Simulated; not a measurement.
# How the atoms sit in TiO₂

TiO₂ in the trigonal space group P3₁21; a = 5.704 Å and c = 6.263 Å. This is the relaxed structure, by PBEsol.

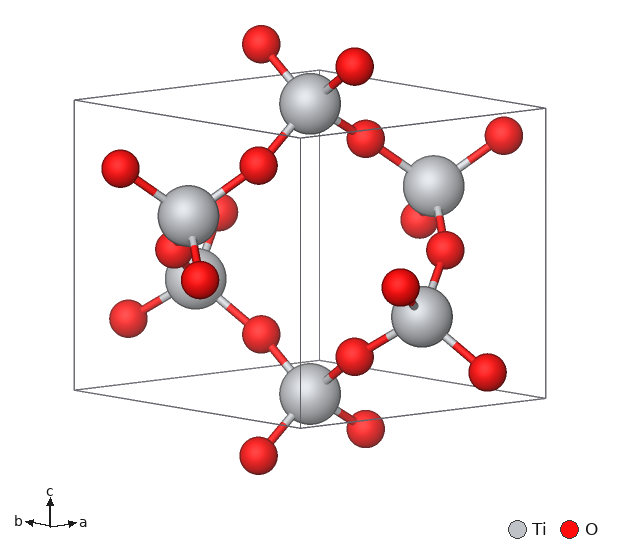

Thin lines mark the conventional cell. Atoms beyond the cell are drawn where they complete the neighbours of those inside.

Each Ti has four O neighbours, 1.81 Å away, at the corners of a tetrahedron. The TiO₄ tetrahedra share corners with one another. Each O is bound to two Ti. The bonds link all atoms into one three-dimensional net.

The conventional cell holds 3 formula units in 176.5 Å³, which makes a density of 2.25 g/cm³. TiO₂ normally takes another structure (P4₂/mnm).

The run (cell relaxation, PBEsol, TiO2, 9 atoms, k-mesh 6×6×4, cutoff 600 eV) took 49 s on 8 threads of Arm Neoverse V1, shared host.
